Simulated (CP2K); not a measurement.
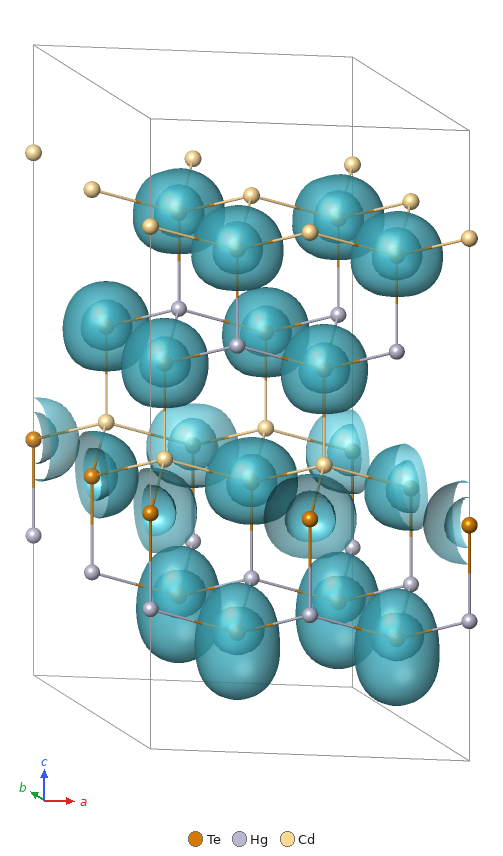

CdHgTe₂ (slab). Isosurface of the ELF at 0.75 (cyan), seen slightly off an axis. Only the valence region is drawn (cores and ρ < 0.01 e/Å³ removed). Sticks mark near contacts.

Not relaxed (largest force 0.8 eV/Å).

Method: Kohn-Sham DFT of a periodic cell, PBE, GTH-PBE with UZH-TZVP basis (CP2K 2026.2).

```xyz
8
Lattice="4.6473 0.0000 0.0000 -2.3236 4.0246 0.0000 0.0000 0.0000 27.3231" Properties=species:S:1:pos:R:3 pbc="T T T"
Te    2.3237    1.3415    7.4999
Hg    0.0000    0.0000    8.4521
Te    0.0000    0.0000   11.3036
Cd    0.0000    2.6831   12.2397
Te    0.0000    2.6831   15.0835
Hg    2.3237    1.3415   16.0357
Te    2.3237    1.3415   18.8871
Cd    0.0000    0.0000   19.8232
```

> Identify the bonds, lone pairs and shells in this picture.

The surface consists of four regions wrapped around Te (the valence shell of each), counted in one cell of 8 atoms. Counts are for one cell; the picture repeats the cell along the surface.

Values along the shortest contacts:
Cd–Te (2.84 Å): the ELF is about 0.50 at the midpoint. Hg–Te (2.85 Å): the ELF is about 0.45 at the midpoint and 0.25 at its lowest between the atoms.

The CP2K run behind this took 88 s of wall time on 2 MPI ranks of Arm Neoverse V1. The command was `OMP_NUM_THREADS=1 mpirun -n 2 cp2k.psmp -i cdhgte2_workfunction.inp -o cdhgte2_workfunction.out`. The host was shared with other jobs.
